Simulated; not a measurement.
## LuAs: field-gradient calculation

The run: field-gradient calculation of LuAs (Fm-3m, 2 atoms in the cell). Method and program: DFT r2SCAN, scalar-relativistic, plane waves, PAW, no spin polarisation.

The structure derives from a Materials Project entry. Figures and captions count atoms from 1; the log counts them from 0 in places.

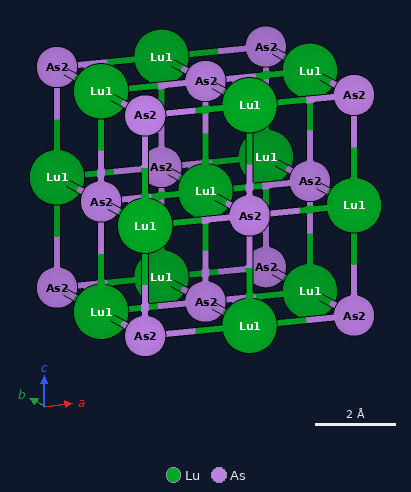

Fig. 1: The structure (ball-and-stick view of the cell 4 times as large as that of the calculation, set on its symmetry axes, seen slightly off an axis; atoms are numbered from 1 in the order of the input). Near neighbours in the crystal (not all of them lie inside the picture): Lu has 6 As at 2.84 Å; As has 6 Lu at 2.84 Å.

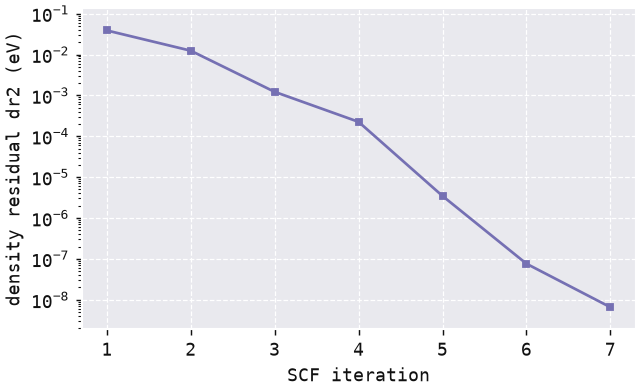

Fig. 2: Convergence of the self-consistent field: density residual dr2 against the SCF iteration. The residual falls at every step.

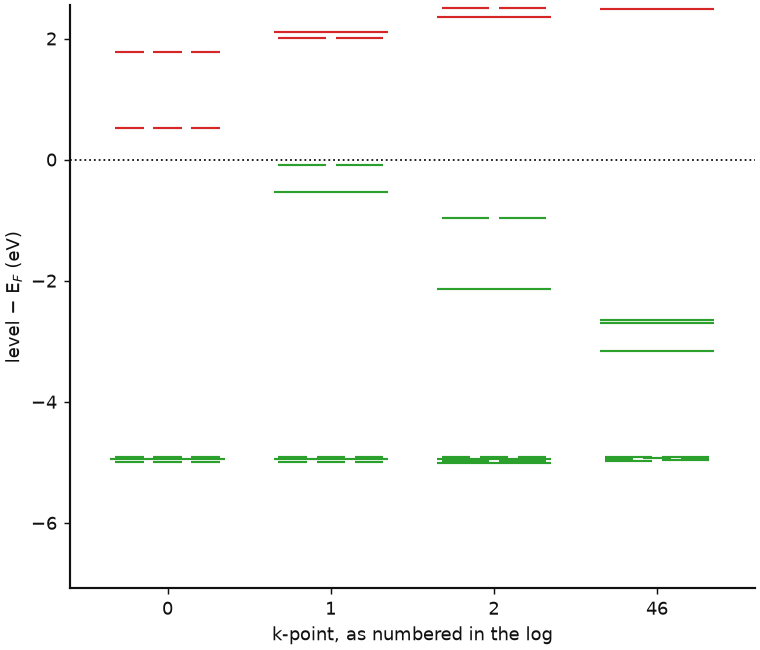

Fig. 3: Kohn–Sham levels near the Fermi level (dotted) at the few k-points that the log prints; levels within 0.02 eV of each other stand side by side. The system is metallic on the full mesh.

These pictures come from the run below.

## Input
```yaml
crystal:
  lattice:
    - [0.0, 2.8382440732, 2.8382440732]
    - [2.8382440732, 0.0, 2.8382440732]
    - [2.8382440732, 2.8382440732, 0.0]
  atoms:
    - { symbol: Lu, position: [0.5, 0.5, 0.5] }
    - { symbol: As, position: [0.0, 0.0, 0.0] }
basis:
  ecutwfc: 500
  ecutrho_ratio: 4
kpoints:
  mp_grid: { grid: [10, 10, 10] }
hamiltonian:
  xc: r2scan
scf:
  occupations: { method: gaussian, width: 0.05 }
output:
  forces: true
  stress: true
  eigenvalues: true
  efg:
    contact_densities: true
    quadrupole_moments_barn: { As: 0.311, Lu: 3.49 }
```

Launched with:
```bash
dft run input.yaml --threads 1 --pin off --max-ram 2560MiB --backend cpu --events-out ev --progress --plain --runs-dir out
```

## Log
```
Lu: output.efg is read without spin–orbit coupling, which moves field gradients at and beside such atoms by some per cent and up to a factor of two; PAW files take it under magnetization.noncollinear and magnetization.spin_orbit
Engine: dft, x86_64-unknown-linux-gnu
Pseudopotentials: kind: paw
Pseudopotential: Lu, paw, valence charge 25, recommended cutoff 500 eV (meta_gga), Lu.paw
Pseudopotential: As, paw, valence charge 15, recommended cutoff 500 eV (meta_gga), As.paw
Functional definition: r2SCAN
  parameter k0 = 0.174
  parameter k1 = 0.065
  parameter a1 = 4.9479
  exchange = r2scan_x(k0 = k0, k1 = k1, a1 = a1)
  correlation = r2scan_c
Crystal: 2 atoms, lattice volume = 45.728 Å³
Basis set: ecut = 500 eV, 1211 PW (Γ), exchange–correlation on 120×120×120 points (64 copies of the dense FFT grid, shifted against one another)
Bands: 24, of which v1, the nominal top of the filled ones, is band 20 counted from 1 (19 counted from 0)
Symmetry: 48 space group operations
Space group: Fm-3m (ITA 225), of the structure as read, at distance tolerance 3.6e-5 Å
k-points: 47 of 1000
Non-local potential: Lu, projectors of the file, l = 0: 3, l = 1: 2, l = 2: 2, l = 3: 3
Non-local potential: As, projectors of the file, l = 0: 2, l = 1: 2, l = 2: 3, l = 3: 1
PAW form: soft (Blöchl's): semilocal exchange-correlation on the pseudo side does not see the compensation charge
PAW frozen core: Lu, regenerated for the run's functional (the file was generated under x = pbe(κ = 0.804, μ = 0.2195149727645171), c = pbe(β = 0.06672455060314922))
PAW frozen core: As, regenerated for the run's functional (the file was generated under x = pbe(κ = 0.804, μ = 0.2195149727645171), c = pbe(β = 0.06672455060314922))
PAW one-centre angular grid: Lu, 974 points (default); XC on 160 Gauss nodes
PAW one-centre angular grid: As, 590 points (default); XC on 160 Gauss nodes
Initial density: superposition of atomic densities (neutral atoms: chi_scale 0, normalization atom), corrected by the library's trained network
Initial wavefunctions: pseudopotential atomic-orbital guess
Functional: x = r2scan, c = r2scan; τ floored in thin density (d = 2e-4 eV/Å³)
SCF iter   1: F=—  HF=-19611.688517 eV  |F-HF|=—  |Δ(HF+E_count)|=         —  Δρ=9.04e-3  dr2=3.88e-2  dr2_τ=1.76e-2  ethr=1.77e-3  ⟨swp⟩=5.1  Hψ=5492  notcnv=0
preconditioner: auto → none  [insulator: Δε(μ)=0.309 eV  Ē_g=13.882 eV  σ=0.050 eV  W_gap=0.52  n_scr=14 (ndim 8)  ℏωp=29.1 eV  f_vac=0.000  D(μ)=0.30/eV (n_scr^D=0)  ε∞_Penn≈5.4]
SCF iter   2: F=—  HF=-19611.699666 eV  |F-HF|=—  |Δ(HF+E_count)|=   1.11e-2  Δρ=6.75e-3  dr2=1.24e-2  dr2_τ=3.14e-3  ethr=9.71e-5  ⟨swp⟩=3.3  Hψ=3767  notcnv=0  defer=1
SCF iter   3: F=—  HF=-19611.686585 eV  |F-HF|=—  |Δ(HF+E_count)|=   1.31e-2  Δρ=2.45e-3  dr2=1.22e-3  dr2_τ=2.00e-4  ethr=3.11e-5  ⟨swp⟩=3.0  Hψ=3226  notcnv=0  defer=1
SCF iter   4: F=—  HF=-19611.686832 eV  |F-HF|=—  |Δ(HF+E_count)|=   2.47e-4  Δρ=1.16e-3  dr2=2.25e-4  dr2_τ=2.46e-5  ethr=3.06e-6  ⟨swp⟩=2.0  Hψ=2041  notcnv=0  defer=1
SCF iter   5: F=—  HF=-19611.686934 eV  |F-HF|=—  |Δ(HF+E_count)|=   1.02e-4  Δρ=1.26e-4  dr2=3.46e-6  dr2_τ=1.35e-7  ethr=5.63e-7  ⟨swp⟩=2.0  Hψ=1725  notcnv=0  defer=1
SCF iter   6: F=—  HF=-19611.686936 eV  |F-HF|=—  |Δ(HF+E_count)|=   1.84e-6  Δρ=2.10e-5  dr2=7.61e-8  dr2_τ=1.84e-8  ethr=2.50e-10  ⟨swp⟩=8.3  Hψ=8612  notcnv=0
SCF iter   7: F=-19611.686936 eV  HF=-19611.686936 eV  |F-HF|=1.85e-9  |Δ(HF+E_count)|=   1.13e-7  Δρ=5.53e-6  dr2=6.57e-9  dr2_τ=6.09e-10  ethr=1.90e-10  ⟨swp⟩=3.6  Hψ=5341  notcnv=0
SCF 1 converged in 7 iterations: F = -19611.686936 eV  dr2 = 6.57e-9
  greatest PAW one-centre occupation: 0.999 electrons in one spin orbital (limit 2), on the As atom at site 1 (counted from 0), in its partial waves of l = 2
SCF converged after 7 iterations
Free energy (F): -19611.686936 eV
Harris-Foulkes:  -19611.686936 eV  (|F-HF|=1.85e-9)
Internal energy: -19611.686565 eV  (E = F + TS)
E sigma→0 (E₀):  -19611.686751 eV
Entropy (-TS):   -0.000371 eV (-0.185 meV/atom)
Fermi energy:    13.427023 eV
--- Per-component energies (eV) ---
  E_band       = -202.901891
  E_kinetic    = 524.388407
  E_local      = -8215.000400  (includes V_loc(G=0)·N_el)
  E_nonlocal   = -100.947300
  E_hartree    = 3681.798472
  E_xc         = -290.776695
  E_vxc        = -378.865974  (∫ρ·V_xc dr)
  E_paw        = -9230.778108  (= ΣΔE_a)
  E_vpaw       = 583.802354  (= ΣTr[D̂ρ^β])
  E_aug_tail   = 0.000006  (compensation charges beyond the density's cutoff)
  E_vtau       = 20.125297  (kinetic-family band-sum trace: ∫τ·v_τ [+ j·A + Jᵃ·Aᵃ] dr)
  E_ewald      = -5979.591063
  E_core_change = -0.779885  (= ΣΔE_core)
  E_smearing   = -0.000371  (= −TS)
  E_closure    = -0.000000  (closes the sum)
  Σ components = -19611.686936   (vs F -19611.686936, Δ=0.00e0)
--- Forces (eV/Å), atoms counted from 1 ---
  atom   1  Lu     0.00000000     0.00000000     0.00000000
  atom   2  As    -0.00000000     0.00000000     0.00000000
  max |Σ_I F_I| component: 1.12e-28 eV/Å
--- Stress (GPa, compression-positive) ---
       -0.001957      -0.000000      -0.000000
        0.000000      -0.001957       0.000000
        0.000000      -0.000000      -0.001957
  P = ⅓ Tr σ = -0.0020 GPa (-0.020 kbar)
--- PAW observables at the nuclei: V_zz in 10²¹ V/m², potentials from the cell's mean, atoms counted from 1 ---
  atom   1  Lu V_zz =    -0.000000   η = 0.0000   by run symmetry: forbidden   C_q = -0.0000 MHz
            electrostatic potential = -13869.790058 V   contact ρ = 6961531.532389 e/Å³
  atom   2  As V_zz =    -0.000000   η = 0.0000   by run symmetry: forbidden   C_q = -0.0000 MHz
            electrostatic potential = -4521.117588 V   contact ρ = 235281.904578 e/Å³
--- Band table (eV; the first three rows and the last of 47) ---
  k-point 0: bands = ["-44.3661", "-21.7350", "-21.7350", "-21.7176", "-21.7176", "-21.7176", "-14.3623", "-14.3623", "-14.3623", "1.3371", "8.4304", "8.4304", "8.4304", "8.4781", "8.5204", "8.5204", "8.5204", "13.9549", "13.9549", "13.9549", "15.1965", "15.1965", "15.1965", "16.0259"]
  k-point 1: bands = ["-44.3658", "-21.7352", "-21.7352", "-21.7176", "-21.7175", "-21.7175", "-14.3757", "-14.3628", "-14.3628", "1.4653", "8.4269", "8.4360", "8.4360", "8.4799", "8.5173", "8.5173", "8.5206", "12.8841", "13.3458", "13.3458", "15.4362", "15.4362", "15.5389", "16.7632"]
  k-point 2: bands = ["-44.3648", "-21.7359", "-21.7359", "-21.7175", "-21.7173", "-21.7173", "-14.4105", "-14.3643", "-14.3643", "1.8272", "8.4167", "8.4517", "8.4517", "8.4848", "8.5093", "8.5093", "8.5210", "11.2817", "12.4657", "12.4657", "15.7882", "15.9309", "15.9309", "18.2166"]
  k-point 46: bands = ["-44.3611", "-21.7360", "-21.7342", "-21.7174", "-21.7165", "-21.7154", "-14.4519", "-14.4313", "-14.4077", "2.9426", "8.4547", "8.4707", "8.4854", "8.4994", "8.5012", "8.5084", "8.5179", "10.2725", "10.7249", "10.7843", "15.9150", "17.1337", "17.5292", "18.8882"]
```

## Results in brief

| quantity | value |
| --- | --- |
| outcome | converged |
| space group (tolerance 0.01 Å) | Fm-3m (225) |
| electrons treated | 40 |
| free energy | −19611.6869 eV |
| Fermi energy | 13.427 eV |
| gap on the k-point mesh | none (metallic) |
| pressure | 0.00 GPa |
| field gradient V_zz (10²¹ V/m²) | zero at all sites |
| largest force (length of the vector) | under 0.001 eV/Å |
| hardware | 1 thread of Intel Xeon (Granite Rapids), 64 GiB of memory available, shared host |
| wall time | 7.2 s |
| peak memory | 0.55 GiB |

## Notes

The program warns: the field gradients leave out spin–orbit coupling.
